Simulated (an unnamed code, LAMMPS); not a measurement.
**What do other settings change for Al2O3 with crystalline order left by the classical run (155 atoms)?**

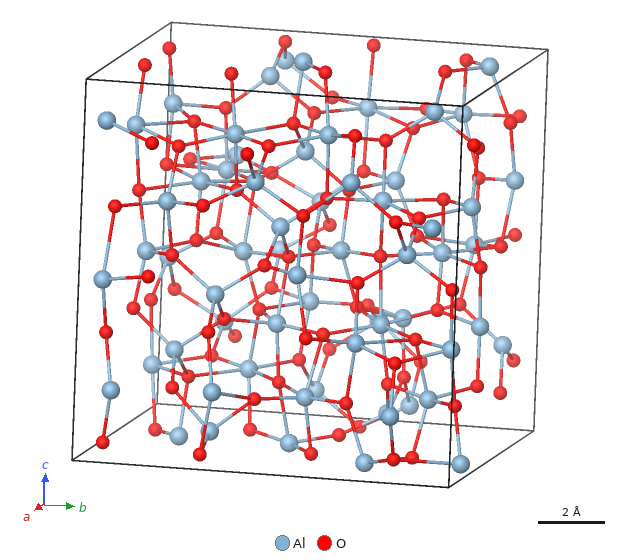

The cell (aluminium light blue, oxygen red). Bonds to atoms that aren't drawn are left out. Some periodic images of atoms are drawn too.

Density of this cell: 3.18 g/cm³. The cell holds 155 atoms: 62 Al and 93 O. Cell: a = 11.819 Å, b = 11.819 Å, c = 11.819 Å, α = 90.0°, β = 90.0°, γ = 90.0°. 155 atoms (62 Al, 93 O) placed at random at 3.18 g/cm³, melted at 5000 K for 10 ps at fixed volume with the Morse and Coulomb pair potential with partial charges (Pedone, Malavasi, Menziani, Cormack and Segre, J. Phys. Chem. B 110, 11780 (2006)). Quenched from 5000 K to 300 K at 20 K/ps and fixed volume, held 5 ps, then minimised at fixed cell.

Geometry: as built.

Reference run: Kohn-Sham DFT, PBE, PAW (set soft_2), plane waves (unnamed code), cutoff 420 eV, Γ point, fixed occupations.

```
r.m.s. force component                           : 0.4089 eV/Å
pressure                                         : -3.159 GPa
gap (highest filled to lowest empty level) : 3.159 eV
SCF cycles                                       : 10
time                                             : 54 s on 4 threads of Arm Neoverse V1, shared host
```

Q: Estimate how much each variant changes the results, and its time and memory.
- functional HSE06
- functional r2SCAN (500 eV)
- functional LDA
- functional PBE0
- functional PBEsol

Each row is set against the plane-wave reference (Kohn-Sham DFT, PBE, PAW (set soft_2), plane waves; r.m.s. force component 0.409 eV/Å). Times are for 4 threads of Arm Neoverse V1, shared host. The reference's time includes grids, which some other runs skip.

```
                       run  Δ force, r.m.s. (meV/Å)  share of r.m.s. force (%)  Δ pressure (GPa)  Δ gap (eV)  cycles     time  host memory (GiB)
                 reference                        -                          -                 -           -      10     54 s                2.4
          functional HSE06                     89.5                       21.9             -6.23        1.69      15   13 min                6.6
functional r2SCAN (500 eV)                     67.9                       16.6             -5.83       0.660      10  1.9 min                4.8
            functional LDA                      100                       24.5             -9.09     -0.0942      10     49 s                2.2
           functional PBE0                     89.8                       22.0             -6.29        2.44      16   14 min                6.6
         functional PBEsol                     30.2                       7.39             -3.90     -0.0789      10     52 s                2.4
```

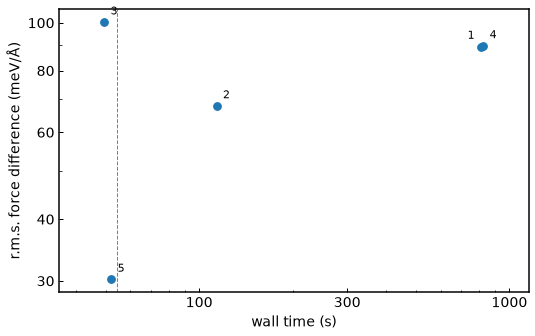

Force difference from the reference against wall time; the dashed line marks the reference's time. Points: 1 functional HSE06; 2 functional r2SCAN (500 eV); 3 functional LDA; 4 functional PBE0; 5 functional PBEsol.

Among the changes of functional, dispersion, potentials or spin set against this reference, functional LDA moves the forces most, by 100 meV/Å r.m.s. (25 %). The gap changes by +1.69 eV with HSE06. 

[Logs are printed without paths, hosts, clocks, repeated set-up lines and the standing remarks that a program may print on its own settings, such as how far it seeks lower states.]

[Hosts, paths, dates, database ids (printed as entryN), source tags and the programs' standing remarks are cut or masked in the printed files.]
